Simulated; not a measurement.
# Which transitions make the dielectric constant of LiCl?

LiCl in the cubic space group Fm3̄m; a = 5.130 Å. The run used PBE, for independent particles, on a mesh of 8 × 8 × 8 k-points, with Gaussian lines of 0.47 eV full width.

All transitions between bands add to the electrons' share of the dielectric constant, ε∞, each weighted by the inverse of its energy.

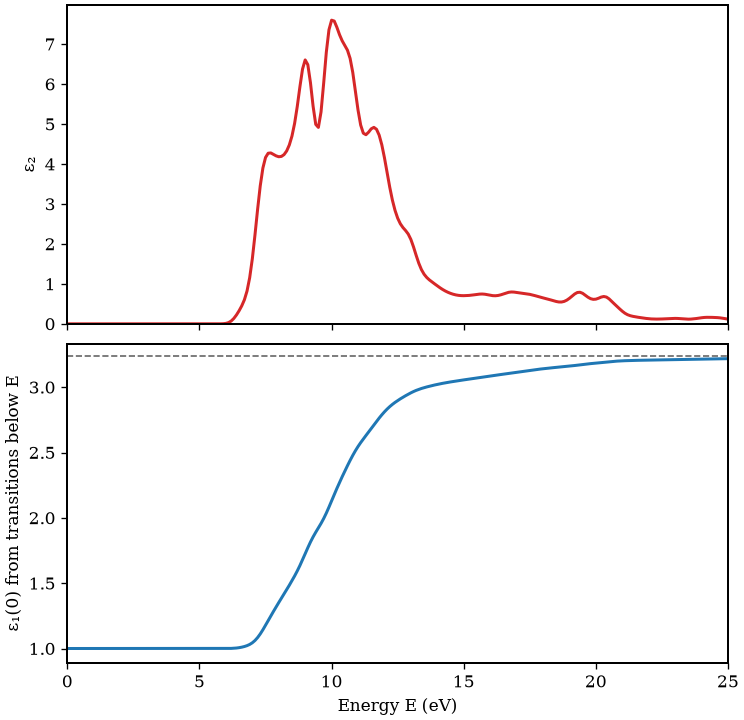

The lower curve adds up the transitions by ε₁(0) = 1 + (2/π) ∫ ε₂(E)/E dE, from zero to the energy on the axis. The dashed line marks where the run's own curve of ε₁ starts, 3.24. Half of what exceeds 1 is reached at 10.0 eV; transitions above 12 eV add 0.44. The integral ends at 3.22, within one per cent of that line. Weighted with E instead of 1/E, the same integral counts electrons: up to 25 eV it comes to 6.4 electrons for each LiCl.

Local fields, left out here, as a rule lower ε∞. The attraction between electron and hole is left out; with a gap this wide it binds excitons that shape the first part of a measured spectrum. PBE as a rule gives too small a gap, and with it too large a dielectric constant.

Values given without a source come from calculations.

Cost of the run (SCF and optical response, PBE, LiCl, 2 atoms, k-mesh 8×8×8, cutoff 420 eV, dense mesh 8×8×8): 0.82 s of wall time on 16 threads of Arm Neoverse V2, shared host.
